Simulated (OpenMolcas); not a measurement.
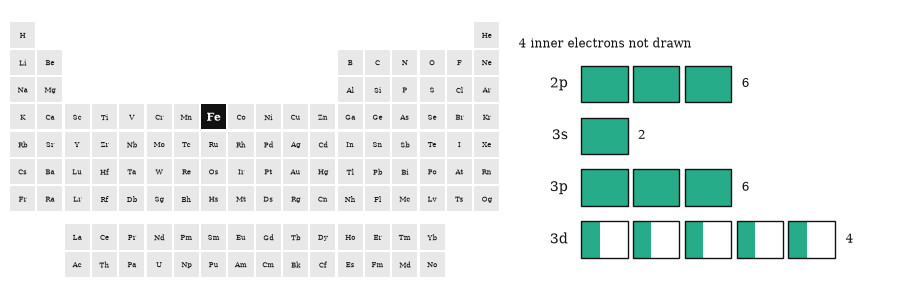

Left, the place of iron in the periodic table; right, the outer shells of the leading configuration of the lowest level: a box for each of the 2l + 1 orbitals, shaded by the share of the shell that is filled, with the electron count at the right.

Multiconfigurational calculation for Fe⁴⁺

Fe⁴⁺, among 4 point charges of −1.5 e at 1.97 Å, tetrahedron (Td), whose field is part of the energies. Computed at this level: state-averaged SS-CASPT2, IPEA shift 0.25, imaginary shift 0.1 hartree, closed shells 3s 3p correlated, active space 4 electrons in the shell 3d, basis ANO-RCC-VDZP, DKH2 scalar Hamiltonian, spin-orbit coupling by RASSI with atomic mean-field integrals (OpenMolcas).

Results in brief:

| quantity | value |
| --- | --- |
| outcome | converged |
| energy of the lowest spin-free term | −1274.17679 hartree |
| energy of the lowest spin-orbit level | −1274.17982 hartree |
| CASPT2 correlation energy | −0.2295 hartree |
| largest spread among components of a term | 141.1 cm⁻¹ |
| lowest reference weight | 0.957 |
| hardware | 1 CPU thread, shared host |
| wall time | 6.5 s |

Notes:

The components of ¹T2, which symmetry makes degenerate, are split by 141 cm⁻¹ in CASPT2, and those of 13 more by over 50 cm⁻¹. This is an artefact; the levels of such states rest on averages and are uncertain by about as much. Limits: point charges lack covalency, field too small at true ligand charges.

Input file:
```
&GATEWAY
Coord
1

Fe 0.0 0.0 0.0
Basis=ANO-RCC-VDZP
Group=NoSym
NoMove
AngMom=0.0 0.0 0.0
AMFI
XField
4 Angstrom 0
1.137380 1.137380 1.137380 -1.500000
1.137380 -1.137380 -1.137380 -1.500000
-1.137380 1.137380 -1.137380 -1.500000
-1.137380 -1.137380 1.137380 -1.500000
&SEWARD
&RASSCF
FileOrb=start.orb
Symmetry=1
Spin=5
nActEl=4 0 0
Inactive=9
Ras2=5
CIRoot=5 5 1
SDav=5
CIMx=300
Iter=120 100
PrWF=0.3
OrbListing=Nothing
MaxOrb=0
>>> COPY $Project.JobIph JOB001
&RASSCF
FileOrb=start.orb
Symmetry=1
Spin=3
nActEl=4 0 0
Inactive=9
Ras2=5
CIRoot=45 45 1
SDav=45
CIMx=300
Iter=120 100
PrWF=0.3
OrbListing=Nothing
MaxOrb=0
>>> COPY $Project.JobIph JOB002
&RASSCF
FileOrb=start.orb
Symmetry=1
Spin=1
nActEl=4 0 0
Inactive=9
Ras2=5
CIRoot=50 50 1
SDav=50
CIMx=300
Iter=120 100
PrWF=0.3
OrbListing=Nothing
MaxOrb=0
>>> COPY $Project.JobIph JOB003
&RASSI
NrOfJobIphs=3 5 45 50
1 2 3 4 5
1 2 3 4 5 6 7 8 9 10 11 12 13 14 15 16 17 18 19 20 21 22 23 24 25 26 27
28 29 30 31 32 33 34 35 36 37 38 39 40 41 42 43 44 45
1 2 3 4 5 6 7 8 9 10 11 12 13 14 15 16 17 18 19 20 21 22 23 24 25 26 27
28 29 30 31 32 33 34 35 36 37 38 39 40 41 42 43 44 45 46 47 48 49 50
IphNames
JOB001
JOB002
JOB003
EJob
SpinOrbit
DIPRint=1.0
SOCoupling=1000.0
Subsets=2
Property=9
'ANGMOM' 1 'ANGMOM' 2 'ANGMOM' 3 'MLTPL  1' 1 'MLTPL  1' 2 'MLTPL  1' 3
'AMFI' 1 'AMFI' 2 'AMFI' 3
SOProperty=3
'ANGMOM' 1 'ANGMOM' 2 'ANGMOM' 3
>>> COPY JOB001 $Project.JobIph
&CASPT2
Multistate=5 1 2 3 4 5
NoMult
Frozen=5
IPEA=0.25
Imaginary=0.1
MaxIter=60
WThr=0.0 0.3 0.05
PrWF=0.5
NoMix
>>> COPY JOB002 $Project.JobIph
&CASPT2
Multistate=45 1 2 3 4 5 6 7 8 9 10 11 12 13 14 15 16 17 18 19 20 21 22
23 24 25 26 27 28 29 30 31 32 33 34 35 36 37 38 39 40 41 42 43 44 45
NoMult
Frozen=5
IPEA=0.25
Imaginary=0.1
MaxIter=60
WThr=0.0 0.3 0.05
PrWF=0.5
NoMix
>>> COPY JOB003 $Project.JobIph
&CASPT2
Multistate=50 1 2 3 4 5 6 7 8 9 10 11 12 13 14 15 16 17 18 19 20 21 22
23 24 25 26 27 28 29 30 31 32 33 34 35 36 37 38 39 40 41 42 43 44 45 46
47 48 49 50
NoMult
Frozen=5
IPEA=0.25
Imaginary=0.1
MaxIter=60
WThr=0.0 0.3 0.05
PrWF=0.5
NoMix
```

The file start.orb holds starting orbitals from an earlier step. A driver script formed the levels outside the program, from RASSI's spin-orbit matrix and the CASPT2 energies (for multi-state variants, the effective Hamiltonian), averaged over the components of each term or state. The log and the time are those of the CASPT2 step.

Output (extracts):
```
--- CASPT2 ---
Orbital specifications:
      -----------------------

      Symmetry species                           1
                                                 a
      Frozen orbitals                            5
      Inactive orbitals                          4
      Active orbitals                            5
      Secondary orbitals                        20
      Deleted orbitals                           0
      Number of basis functions                 34
Type of calculation                        SS-CASPT2
      Fock operator                              state-specific
      IPEA shift                                 0.25
      Real shift                                 0.00
      Imaginary shift                            0.10
      The input orbitals will be transformed to quasi-canonical
Reference energy:       -1273.9472523228
      E2 (Non-variational):      -0.2293799696
      Shift correction:          -0.0000472152
      E2 (Variational):          -0.2294271848
      Total energy:           -1274.1766795076
      Residual norm:              0.0000002616
      Reference weight:           0.96943
      Contributions to the CASPT2 correlation energy
      Active & Virtual Only:         -0.0246729615
      One Inactive Excited:          -0.1139260989
      Two Inactive Excited:          -0.0907809091
Reference energy:       -1273.9472523228
      E2 (Non-variational):      -0.2294639100
      Shift correction:          -0.0000473378
      E2 (Variational):          -0.2295112477
      Total energy:           -1274.1767635706
      Residual norm:              0.0000002621
      Reference weight:           0.96939
      Contributions to the CASPT2 correlation energy
      Active & Virtual Only:         -0.0246728859
      One Inactive Excited:          -0.1140270377
      Two Inactive Excited:          -0.0907639864
::    CASPT2 Root  1     Total energy:  -1274.17667951
::    CASPT2 Root  2     Total energy:  -1274.17676357
::    CASPT2 Root  3     Total energy:  -1274.17691881
::    CASPT2 Root  4     Total energy:  -1274.17310315
::    CASPT2 Root  5     Total energy:  -1274.17317437
--- CASPT2 ---
Orbital specifications:
      -----------------------

      Symmetry species                           1
                                                 a
      Frozen orbitals                            5
      Inactive orbitals                          4
      Active orbitals                            5
      Secondary orbitals                        20
      Deleted orbitals                           0
      Number of basis functions                 34
Type of calculation                        SS-CASPT2
      Fock operator                              state-specific
      IPEA shift                                 0.25
      Real shift                                 0.00
      Imaginary shift                            0.10
      The input orbitals will be transformed to quasi-canonical
Reference energy:       -1273.8267104163
      E2 (Non-variational):      -0.2310579621
      Shift correction:          -0.0000504623
      E2 (Variational):          -0.2311084244
      Total energy:           -1274.0578188407
      Residual norm:              0.0000001389
      Reference weight:           0.96883
      Contributions to the CASPT2 correlation energy
      Active & Virtual Only:         -0.0232796277
      One Inactive Excited:          -0.1223357663
      Two Inactive Excited:          -0.0854425682
Reference energy:       -1273.8267104163
      E2 (Non-variational):      -0.2310936676
      Shift correction:          -0.0000504518
      E2 (Variational):          -0.2311441194
      Total energy:           -1274.0578545357
      Residual norm:              0.0000001381
      Reference weight:           0.96882
      Contributions to the CASPT2 correlation energy
      Active & Virtual Only:         -0.0232846962
      One Inactive Excited:          -0.1223585626
      Two Inactive Excited:          -0.0854504089
::    CASPT2 Root  1     Total energy:  -1274.05781884
::    CASPT2 Root  2     Total energy:  -1274.05785454
::    CASPT2 Root  3     Total energy:  -1274.05784353
::    CASPT2 Root  4     Total energy:  -1274.05669200
::    CASPT2 Root  5     Total energy:  -1274.05661315
::    CASPT2 Root  6     Total energy:  -1274.05664861
::    CASPT2 Root  7     Total energy:  -1274.05531345
::    CASPT2 Root  8     Total energy:  -1274.05531911
::    CASPT2 Root  9     Total energy:  -1274.05535091
::    CASPT2 Root 10     Total energy:  -1274.05462934
::    CASPT2 Root 11     Total energy:  -1274.05455815
::    CASPT2 Root 12     Total energy:  -1274.05622273
::    CASPT2 Root 13     Total energy:  -1274.05618750
::    CASPT2 Root 14     Total energy:  -1274.05624760
::    CASPT2 Root 15     Total energy:  -1274.04889043
::    CASPT2 Root 16     Total energy:  -1274.04873023
::    CASPT2 Root 17     Total energy:  -1274.04895706
::    CASPT2 Root 18     Total energy:  -1274.04801314
::    CASPT2 Root 19     Total energy:  -1274.04816261
::    CASPT2 Root 20     Total energy:  -1274.04794793
::    CASPT2 Root 21     Total energy:  -1274.04706632
::    CASPT2 Root 22     Total energy:  -1274.03538469
::    CASPT2 Root 23     Total energy:  -1274.03536730
::    CASPT2 Root 24     Total energy:  -1274.03532322
::    CASPT2 Root 25     Total energy:  -1274.03262503
::    CASPT2 Root 26     Total energy:  -1274.03262425
::    CASPT2 Root 27     Total energy:  -1274.03145003
::    CASPT2 Root 28     Total energy:  -1274.03160393
::    CASPT2 Root 29     Total energy:  -1274.03139594
::    CASPT2 Root 30     Total energy:  -1274.03081071
--- CASPT2 ---
Orbital specifications:
      -----------------------

      Symmetry species                           1
                                                 a
      Frozen orbitals                            5
      Inactive orbitals                          4
      Active orbitals                            5
      Secondary orbitals                        20
      Deleted orbitals                           0
      Number of basis functions                 34
Type of calculation                        SS-CASPT2
      Fock operator                              state-specific
      IPEA shift                                 0.25
      Real shift                                 0.00
      Imaginary shift                            0.10
      The input orbitals will be transformed to quasi-canonical
Reference energy:       -1273.7681926512
      E2 (Non-variational):      -0.2296374635
      Shift correction:          -0.0000474873
      E2 (Variational):          -0.2296849508
      Total energy:           -1273.9978776020
      Residual norm:              0.0000000720
      Reference weight:           0.96963
      Contributions to the CASPT2 correlation energy
      Active & Virtual Only:         -0.0218469772
      One Inactive Excited:          -0.1249658351
      Two Inactive Excited:          -0.0828246512
Reference energy:       -1273.7668523203
      E2 (Non-variational):      -0.2304708331
      Shift correction:          -0.0000482681
      E2 (Variational):          -0.2305191012
      Total energy:           -1273.9973714215
      Residual norm:              0.0000000919
      Reference weight:           0.96933
      Contributions to the CASPT2 correlation energy
      Active & Virtual Only:         -0.0215956218
      One Inactive Excited:          -0.1265857730
      Two Inactive Excited:          -0.0822894383
::    CASPT2 Root  1     Total energy:  -1273.99787760
::    CASPT2 Root  2     Total energy:  -1273.99737142
::    CASPT2 Root  3     Total energy:  -1273.99798231
::    CASPT2 Root  4     Total energy:  -1273.99800129
::    CASPT2 Root  5     Total energy:  -1273.99709152
::    CASPT2 Root  6     Total energy:  -1273.99709938
::    CASPT2 Root  7     Total energy:  -1273.99713372
::    CASPT2 Root  8     Total energy:  -1273.99548611
::    CASPT2 Root  9     Total energy:  -1273.99454409
::    CASPT2 Root 10     Total energy:  -1273.99458173
::    CASPT2 Root 11     Total energy:  -1273.99356190
::    CASPT2 Root 12     Total energy:  -1273.99420484
::    CASPT2 Root 13     Total energy:  -1273.99410171
::    CASPT2 Root 14     Total energy:  -1274.00392428
::    CASPT2 Root 15     Total energy:  -1274.00427191
::    CASPT2 Root 16     Total energy:  -1274.00426926
::    CASPT2 Root 17     Total energy:  -1274.00428298
::    CASPT2 Root 18     Total energy:  -1274.00237543
::    CASPT2 Root 19     Total energy:  -1274.00202680
::    CASPT2 Root 20     Total energy:  -1273.99793648
::    CASPT2 Root 21     Total energy:  -1273.99764013
::    CASPT2 Root 22     Total energy:  -1273.99778416
::    CASPT2 Root 23     Total energy:  -1273.98944338
::    CASPT2 Root 24     Total energy:  -1273.95518068
::    CASPT2 Root 25     Total energy:  -1273.95525395
::    CASPT2 Root 26     Total energy:  -1273.95498057
::    CASPT2 Root 27     Total energy:  -1273.95042240
::    CASPT2 Root 28     Total energy:  -1273.95045367
::    CASPT2 Root 29     Total energy:  -1273.92427079
::    CASPT2 Root 30     Total energy:  -1273.92247368
```

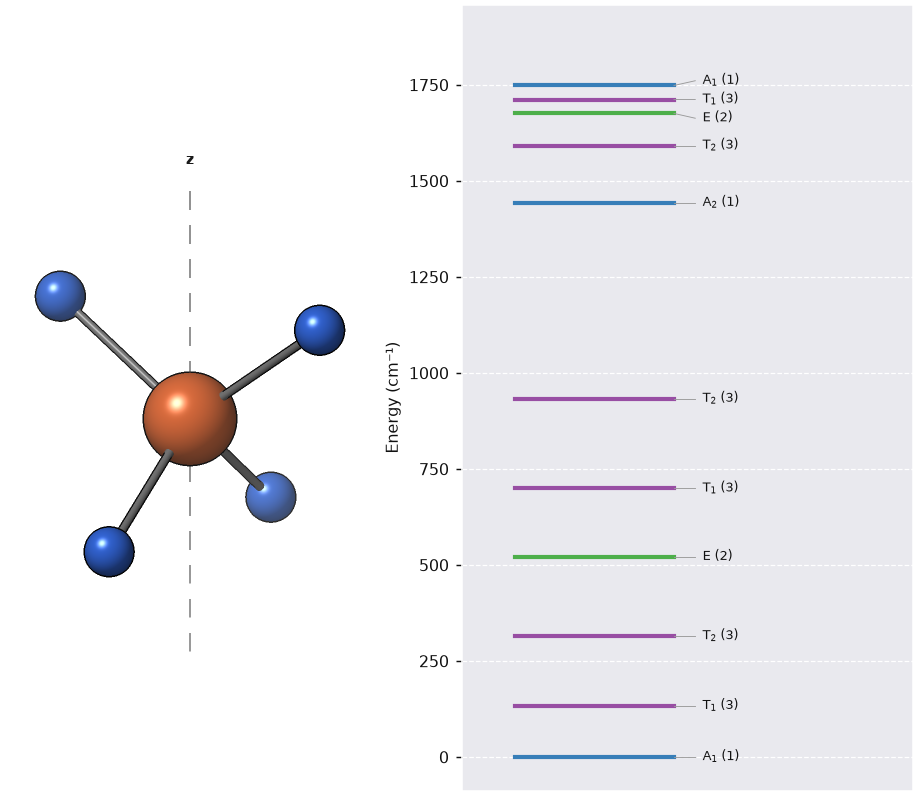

Fe⁴⁺ (3d⁴) among 4 point charges of −1.5 e at 1.97 Å, arranged as: tetrahedron (Td), with its levels. Labels give the representation in O, Td, D4 or D3 as the site allows (double group for half-integer spin) where it could be assigned and, in brackets, the degeneracy; spin-free states, where drawn, share the zero of the spin-orbit levels. The ground level is A₁, non-degenerate, 100 % from states of spin multiplicity 5. The next level lies at 133 cm⁻¹ (T₁).
